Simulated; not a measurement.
# Magnetic state of MnPt from several starts

Wanted: the moments of MnPt and the energy of each order that was tried.

Method: PBEsol; plane-wave spin-polarised DFT, collinear, PAW, self-consistent single point; PAW set soft_1.

### 1. Starting point

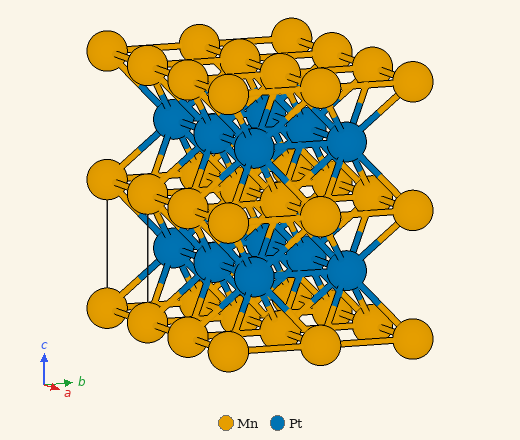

Start, viewed slightly off an axis; manganese orange, platinum blue. 3×2×2 cells are drawn. Some periodic images of atoms are drawn too.

### 2. Run 1 (ferro +)

The first start has every moment pointing the same way.

The input, input.yaml:

```yaml
crystal:
  lattice:
    - [2.83, 0.0, 0.0]
    - [0.0, 2.83, 0.0]
    - [0.0, 0.0, 3.66]
  atoms:
    - { symbol: Mn, position: [0.0, 0.0, 0.0], spin: 3.5 }
    - { symbol: Pt, position: [0.5, 0.5, 0.5] }
magnetization:
  spin_polarized: true
kpoints:
  mp_grid: { grid: [14, 14, 12] }
hamiltonian:
  xc: pbesol
  pseudopotentials: { kind: paw, paw: { folder: soft_1 }, xc_functional: pbe }
scf:
  occupations: { method: fermi_dirac, width: 0.1 }
  lower_state_search: "off"
checkpoint:
  write: ground.run
  compress: false
  write_wavefunctions: false
  write_every: 100000
```

On the command line:

```sh
dft run input.yaml --threads 4 --pin off --max-ram 8192MiB --backend cpu --events-out ev --progress --plain --runs-dir out
```

Numbers of over 12 decimals in the logs are rounded to 6 here.

Output:

```text
Engine: dft, aarch64-unknown-linux-gnu
Pseudopotentials: kind: paw
Pseudopotential: Mn, paw, valence charge 15, recommended cutoff 420 eV (normal), soft_1/Mn.paw
Pseudopotential: Pt, paw, valence charge 18, recommended cutoff 420 eV (normal), soft_1/Pt.paw
Functional definition: PBEsol
  exchange = pbesol_x
  correlation = pbesol_c
Crystal: 2 atoms, lattice volume = 29.313 Å³
Basis set: ecut = 420 eV, 545 PW (Γ)
Bands: 23, of which v1, the nominal top of the filled ones, is band 17 counted from 1 (16 counted from 0)
Symmetry: 16 space group operations
Space group: P4/mmm (ITA 123), of the structure as read, at distance tolerance 3.1e-5 Å
Magnetic group: BNS 123.339 (UNI 999), of the structure as read, at distance tolerance 3.1e-5 Å
k-points: 252 of 2352
Non-local potential: Mn, projectors of the file, l = 0: 3, l = 1: 2, l = 2: 3, l = 3: 1
Non-local potential: Pt, projectors of the file, l = 0: 3, l = 1: 2, l = 2: 2, l = 3: 1
PAW form: soft (Blöchl's): semilocal exchange-correlation on the pseudo side does not see the compensation charge
PAW frozen core: Mn, regenerated for the run's functional, and the local potential with it (the file was generated under x = pbe(κ = 0.804, μ = 0.219515), c = pbe(β = 0.066725))
PAW frozen core: Pt, regenerated for the run's functional, and the local potential with it (the file was generated under x = pbe(κ = 0.804, μ = 0.219515), c = pbe(β = 0.066725))
PAW one-centre angular grid: Mn, 590 points (default); XC on 64 Gauss nodes
PAW one-centre angular grid: Pt, 590 points (default); XC on 64 Gauss nodes
Initial density: superposition of atomic densities (chi_scale 0.1, normalization cell)
Starting moments: Σ|m| = 3.5 μB on 1 of 2 sites
Initial wavefunctions: pseudopotential atomic-orbital guess
Functional: x = pbesol(κ = 0.804, μ = 0.123457), c = pbesol(β = 0.046)
SCF iter   1: F=—  HF=-16256.389322 eV  |F-HF|=—  |Δ(HF+E_count)|=         —  Δρ=1.30e-1 (↑8.40e-2 ↓1.30e-1)  dr2=2.01e1  dr2_m=3.11e-1  M=2.722 μB ∫|m|=2.845 μB  β_m=0.30  ethr=3.10e-3  ⟨swp⟩=4.3  Hψ=42445  notcnv=0
preconditioner: auto → none  [metal: Δε(μ)=0.002 eV  Ē_g=8.785 eV  σ=0.100 eV  W_gap=0.00  n_scr=6 (ndim 8)  ℏωp=28.3 eV  f_vac=0.000  D(μ)=2.84/eV (n_scr^D=36)  sad-step TF]
SCF iter   2: F=—  HF=-16254.841080 eV  |F-HF|=—  |Δ(HF+E_count)|=    1.55e0  Δρ=4.56e-2 (↑3.80e-2 ↓4.56e-2)  dr2=1.36e0  dr2_m=4.42e-2  M=3.651 μB ∫|m|=3.687 μB  β_m=0.30  ethr=3.10e-3  ⟨swp⟩=3.2  Hψ=24941  notcnv=0  defer=82
SCF iter   3: F=—  HF=-16254.531183 eV  |F-HF|=—  |Δ(HF+E_count)|=   3.10e-1  Δρ=2.47e-2 (↑2.47e-2 ↓2.20e-2)  dr2=1.11e-1  dr2_m=1.14e-1  M=3.813 μB ∫|m|=3.858 μB  β_m=0.30  ethr=3.10e-3  ⟨swp⟩=2.3  Hψ=22198  notcnv=0  defer=97
SCF iter   4: F=—  HF=-16254.541395 eV  |F-HF|=—  |Δ(HF+E_count)|=   1.02e-2  Δρ=2.18e-2 (↑2.18e-2 ↓1.95e-2)  dr2=1.51e-2  dr2_m=1.06e-1  M=3.915 μB ∫|m|=3.963 μB  β_m=0.30  ethr=3.35e-4  ⟨swp⟩=1.0  Hψ=12651  notcnv=0  defer=97
Mixer restart at iter 4: flushing history
spin-set hold released at iteration 4 (the charge has settled, or the pull on large starting moments outlasts its swing): the magnetisation degrees of freedom join the quasi-Newton model from the next iteration; the mixer history was flushed
SCF iter   5: F=—  HF=-16254.558999 eV  |F-HF|=—  |Δ(HF+E_count)|=   1.76e-2  Δρ=1.87e-2 (↑1.61e-2 ↓1.87e-2)  dr2=1.77e-2  dr2_m=7.66e-2  M=3.978 μB ∫|m|=4.028 μB  β_m=0.65  ethr=4.56e-5  ⟨swp⟩=1.3  Hψ=11758  notcnv=0  defer=97
SCF iter   6: F=—  HF=-16254.626616 eV  |F-HF|=—  |Δ(HF+E_count)|=   6.76e-2  Δρ=2.18e-2 (↑2.18e-2 ↓1.35e-2)  dr2=4.10e-1  dr2_m=1.68e-2  M=3.978 μB ∫|m|=4.045 μB  β_m=0.18  ethr=4.56e-5  ⟨swp⟩=2.0  Hψ=22218  notcnv=0  defer=97  recentre
SCF iter   7: F=—  HF=-16254.575359 eV  |F-HF|=—  |Δ(HF+E_count)|=   5.13e-2  Δρ=1.23e-2 (↑1.23e-2 ↓1.16e-2)  dr2=2.18e-3  dr2_m=3.70e-2  M=4.026 μB ∫|m|=4.084 μB  β_m=0.48  ethr=4.56e-5  ⟨swp⟩=2.0  Hψ=24315  notcnv=0  defer=88
SCF iter   8: F=—  HF=-16254.589746 eV  |F-HF|=—  |Δ(HF+E_count)|=   1.44e-2  Δρ=2.16e-3 (↑1.76e-3 ↓2.16e-3)  dr2=1.12e-3  dr2_m=8.95e-4  M=4.144 μB ∫|m|=4.217 μB  β_m=0.52  ethr=6.62e-6  ⟨swp⟩=2.0  Hψ=22249  notcnv=0  defer=89
SCF iter   9: F=—  HF=-16254.590007 eV  |F-HF|=—  |Δ(HF+E_count)|=   2.61e-4  Δρ=4.08e-4 (↑4.08e-4 ↓3.08e-4)  dr2=6.85e-5  dr2_m=1.85e-5  M=4.136 μB ∫|m|=4.207 μB  β_m=0.61  ethr=3.39e-6  ⟨swp⟩=1.6  Hψ=13024  notcnv=0  defer=89
SCF iter  10: F=—  HF=-16254.590024 eV  |F-HF|=—  |Δ(HF+E_count)|=   1.76e-5  Δρ=1.71e-4 (↑1.71e-4 ↓1.27e-4)  dr2=1.86e-5  dr2_m=3.00e-6  M=4.136 μB ∫|m|=4.207 μB  β_m=0.62  ethr=2.08e-7  ⟨swp⟩=2.2  Hψ=16143  notcnv=0  defer=89
SCF iter  11: F=—  HF=-16254.590026 eV  |F-HF|=—  |Δ(HF+E_count)|=   1.93e-6  Δρ=4.32e-5 (↑2.48e-5 ↓4.32e-5)  dr2=8.11e-7  dr2_m=2.17e-7  M=4.138 μB ∫|m|=4.208 μB  β_m=0.70  ethr=5.65e-8  ⟨swp⟩=2.4  Hψ=17651  notcnv=0  defer=89
SCF iter  12: F=—  HF=-16254.590026 eV  |F-HF|=—  |Δ(HF+E_count)|=   1.08e-7  Δρ=1.67e-5 (↑7.78e-6 ↓1.67e-5)  dr2=1.98e-7  dr2_m=1.75e-8  M=4.138 μB ∫|m|=4.208 μB  β_m=0.80  ethr=2.46e-9  ⟨swp⟩=1.3  Hψ=12982  notcnv=0  defer=89
SCF iter  13: F=-16254.590026 eV  HF=-16254.590026 eV  |F-HF|=1.25e-8  |Δ(HF+E_count)|=   1.69e-9  Δρ=4.74e-6 (↑1.89e-6 ↓4.74e-6)  dr2=1.48e-8  dr2_m=8.56e-10  M=4.138 μB ∫|m|=4.208 μB  ethr=3.03e-10  ⟨swp⟩=2.0  Hψ=21562  notcnv=0
SCF 1 converged in 13 iterations: F = -16254.590026 eV  dr2 = 1.48e-8
  greatest PAW one-centre occupation: 1.000 electrons in one spin orbital (limit 2), on the Mn atom at site 0 (counted from 0), in its partial waves of l = 1
SCF converged after 13 iterations
Magnetization: 4.1377 μB (18.5689 up, 14.4311 down)
Absolute magnetization: 4.2088 μB (∫|ρ↑−ρ↓|, with the PAW one-centre terms)
Spin contamination: 0.0897 ħ² per cell (⟨S²⟩ above its minimum at these occupations)
Per-site moments (μB) at R_I (Å): [(3.685737, 1.118579), (0.356921, 1.118579)]
Free energy (F): -16254.590026 eV
Harris-Foulkes:  -16254.590026 eV  (|F-HF|=1.25e-8)
Internal energy: -16254.540327 eV  (E = F + TS)
E sigma→0 (E₀):  -16254.565177 eV
Entropy (-TS):   -0.049699 eV (-24.849 meV/atom)
Fermi energy:    19.204202 eV
--- Per-component energies (eV) ---
  E_band       = -376.583655
  E_kinetic    = 911.491510
  E_local      = -3533.762216  (includes V_loc(G=0)·N_el)
  E_nonlocal   = 669.602213
  E_hartree    = 1327.907108
  E_xc         = -338.567748
  E_vxc        = -408.936929  (∫ρ·V_xc dr)
  E_paw        = -10645.123416  (= ΣΔE_a)
  E_vpaw       = -670.795517  (= ΣTr[D̂ρ^β])
  E_aug_tail   = 0.001281  (compensation charges beyond the density's cutoff)
  E_ewald      = -4646.545741
  E_core_change = 0.456682  (= ΣΔE_core)
  E_smearing   = -0.049699  (= −TS)
  E_closure    = 0.000000  (closes the sum)
  Σ components = -16254.590026   (vs F -16254.590026, Δ=0.00e0)
```

The job ended after 4.3 s (4 threads of Arm Neoverse V2, shared host; peak memory 0.51 GiB; 16 s of CPU time).

In the SCF lines HF is the Harris–Foulkes energy and dr2 the Hartree energy of the density residual, in eV; the loop may stop once dr2 is under the threshold and the program's other checks hold. Hψ counts applications of the Hamiltonian.

Site moment by atom:

```
atom  site moment (μB)
 Mn1              3.69
 Pt2              0.36
```

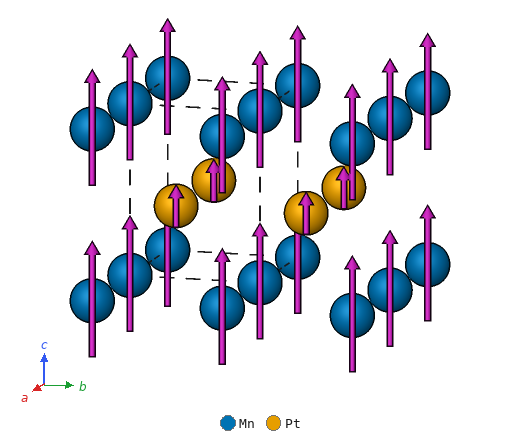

Site moment as arrows, the longest 3.69 μB. Up and down stand for the sign. Arrows give size and sign along the axis of quantisation, drawn up and down the page. Each arrow also spans its atom, so small moments look longer than they are. 2×2×1 cells are drawn. Some periodic images of atoms are drawn too.

The run ends ferromagnetic, with moments up to 3.69 μB.

### 3. Run 2 (antiferro q=(1/2,1/2,0) +−)

Wavevectors q are in fractions of the reciprocal vectors of the first cell as typed.

Opposed moments come next; the k mesh has the same density, so that energies compare.

This order needs a doubled cell of 4 atoms.

input.yaml, the sections that differ from step 2:

```yaml
crystal:
  lattice:
    - [5.66, 0.0, 0.0]
    - [2.83, 2.83, 0.0]
    - [0.0, 0.0, 3.66]
  atoms:
    - { symbol: Mn, position: [0.0, 0.0, 0.0], spin: 3.5 }
    - { symbol: Mn, position: [0.5, 0.0, 0.0], spin: -3.5 }
    - { symbol: Pt, position: [0.0, 0.5, 0.5] }
    - { symbol: Pt, position: [0.5, 0.5, 0.5] }
kpoints:
  mp_grid: { grid: [7, 14, 12] }
# magnetization, hamiltonian, scf, checkpoint: as in step 2
```

Output:

```text
[...]
Crystal: 4 atoms, lattice volume = 58.625 Å³
Basis set: ecut = 420 eV, 1117 PW (Γ)
Bands: 44, of which v1, the nominal top of the filled ones, is band 33 counted from 1 (32 counted from 0)
Symmetry: 16 space group operations
[...]
k-points: 140 of 1176
[...]
Starting moments: Σ|m| = 7 μB on 2 of 4 sites
Starting magnetic order: antiferromagnet; a translation exchanges its spin sublattices: spin-degenerate at every k-point
[...]
SCF iter   1: F=—  HF=-32512.876680 eV  |F-HF|=—  |Δ(HF+E_count)|=         —  Δρ=9.45e-2 (↑9.45e-2 ↓9.45e-2)  dr2=3.09e1  dr2_m=2.75e-1  M=0.000 μB ∫|m|=6.060 μB  β_m=0.30  ethr=3.10e-3  ⟨swp⟩=5.1  Hψ=19542  notcnv=0  defer=84
[...]
spin=Collinear: Kerker preconditioning applied to the charge; magnetization (m = ρ↑ − ρ↓) channel mixes plain (no charge-response kernel on spin).
SCF iter   2: F=—  HF=-32510.376926 eV  |F-HF|=—  |Δ(HF+E_count)|=    2.50e0  Δρ=3.83e-2 (↑3.83e-2 ↓3.83e-2)  dr2=2.36e0  dr2_m=5.89e-2  M=0.000 μB ∫|m|=7.208 μB  β_m=0.30  ethr=3.10e-3  ⟨swp⟩=2.7  Hψ=11164  notcnv=0  defer=178
[...]
SCF iter  10: F=-32509.861254 eV  HF=-32509.861254 eV  |F-HF|=1.70e-8  |Δ(HF+E_count)|=   4.61e-7  Δρ=5.35e-6 (↑5.35e-6 ↓5.35e-6)  dr2=3.79e-8  dr2_m=6.75e-9  M=0.000 μB ∫|m|=7.779 μB  ethr=1.52e-10  ⟨swp⟩=2.0  Hψ=17225  notcnv=0
SCF 1 converged in 10 iterations: F = -32509.861254 eV  dr2 = 3.79e-8
[...]
SCF converged after 10 iterations
Magnetization: 0.0000 μB (33.0000 up, 33.0000 down)
Absolute magnetization: 7.7931 μB (∫|ρ↑−ρ↓|, with the PAW one-centre terms)
[...]
Per-site moments (μB) at R_I (Å): [(3.671084, 1.118579), (-3.671084, 1.118579), (2.848414835823174e-16, 1.118579), (-2.848414835823174e-16, 1.118579)]
Free energy (F): -32509.861254 eV
[...]
Internal energy: -32509.836710 eV  (E = F + TS)
E sigma→0 (E₀):  -32509.848982 eV
Entropy (-TS):   -0.024544 eV (-6.136 meV/atom)
Fermi energy:    19.582874 eV
[...]
```

Elapsed: 4.5 s, on 4 threads; peak memory 0.69 GiB; 17 s of CPU time.

Site moment by atom:

```
atom  site moment (μB)
 Mn1              3.67
 Mn2             -3.67
 Pt3              0.00
 Pt4              0.00
```

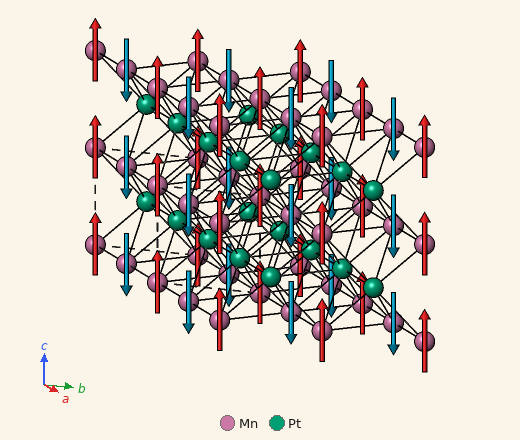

Site moment as arrows, the longest 3.67 μB. Up and down stand for the sign. Arrows give size and sign along the axis of quantisation, drawn up and down the page. The two directions have two colours. 2×2×2 cells are drawn. Some periodic images of atoms are drawn too.

The run ends antiferromagnetic, with moments up to 3.67 μB, 170 meV an atom below the first run in free energy.

### 4. Run 3 (antiferro q=(0,0,1/2) +−)

A self-consistent run from these starting moments shows which magnetic state they lead to.

This order needs a doubled cell of 4 atoms.

This run holds the same structure in another cell (a 5.660 → 2.830 Å, b 4.002 → 2.830 Å, c 3.660 → 7.320 Å, γ 45.0 → 90.0°).

input.yaml, the sections that differ from step 3:

```yaml
crystal:
  lattice:
    - [2.83, 0.0, 0.0]
    - [0.0, 2.83, 0.0]
    - [0.0, 0.0, 7.32]
  atoms:
    - { symbol: Mn, position: [0.0, 0.0, 0.0], spin: 3.5 }
    - { symbol: Mn, position: [0.0, 0.0, 0.5], spin: -3.5 }
    - { symbol: Pt, position: [0.5, 0.5, 0.25] }
    - { symbol: Pt, position: [0.5, 0.5, 0.75] }
kpoints:
  mp_grid: { grid: [14, 14, 6] }
# magnetization, hamiltonian, scf, checkpoint: as in step 3
```

Output:

```text
[...]
Crystal: 4 atoms, lattice volume = 58.625 Å³
Basis set: ecut = 420 eV, 1133 PW (Γ)
Bands: 44, of which v1, the nominal top of the filled ones, is band 33 counted from 1 (32 counted from 0)
Symmetry: 16 space group operations
[...]
k-points: 144 of 1176
[...]
Starting moments: Σ|m| = 7 μB on 2 of 4 sites
[...]
Absolute magnetization: 7.9985 μB (∫|ρ↑−ρ↓|, with the PAW one-centre terms)
[...]
Per-site moments (μB) at R_I (Å): [(3.696479, 1.118579), (-3.696479, 1.118579), (7.814786961065626e-16, 1.118579), (-7.528628113767203e-16, 1.118579)]
Free energy (F): -32509.309633 eV
[...]
Internal energy: -32509.220314 eV  (E = F + TS)
E sigma→0 (E₀):  -32509.264973 eV
Entropy (-TS):   -0.089319 eV (-22.330 meV/atom)
Fermi energy:    19.277105 eV
[...]
[key lines of the parts left out:]
SCF converged after 10 iterations
Magnetization: 0.0000 μB (33.0000 up, 33.0000 down)
```

Elapsed: 4.3 s, on 4 threads; peak memory 0.69 GiB.

Site moment by atom:

```
atom  site moment (μB)
 Mn1              3.70
 Mn2             -3.70
 Pt3              0.00
 Pt4              0.00
```

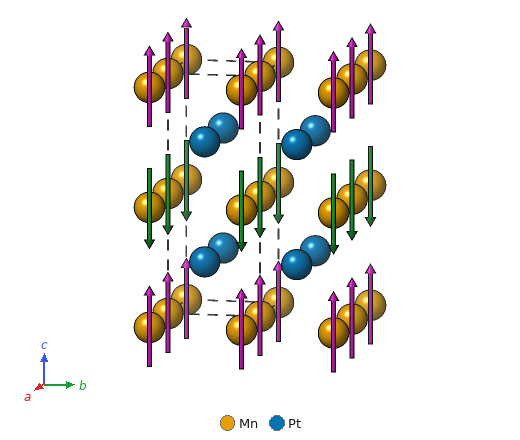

Site moment as arrows, the longest 3.70 μB. Up and down stand for the sign. Arrows give size and sign along the axis of quantisation, drawn up and down the page. The two directions have two colours. 2×2×1 cells are drawn. Some periodic images of atoms are drawn too.

The run ends antiferromagnetic, with moments up to 3.70 μB, 32.4 meV an atom below the first run in free energy.

(Continued in part 2 of 2.)

[Logs and program files are shortened in this print: banners, set-up blocks, solver, clock and traceback lines can be left out without a mark of their own.]

[Logs are printed without paths, hosts, clocks, repeated set-up lines and the standing remarks that a program may print on its own settings, such as how far it seeks lower states.]

[Hosts, paths, dates, database ids (printed as entryN), source tags and the programs' standing remarks are cut or masked in the printed files.]

[Where a cell is said to come from a database of computed structures, the database is the Materials Project.]
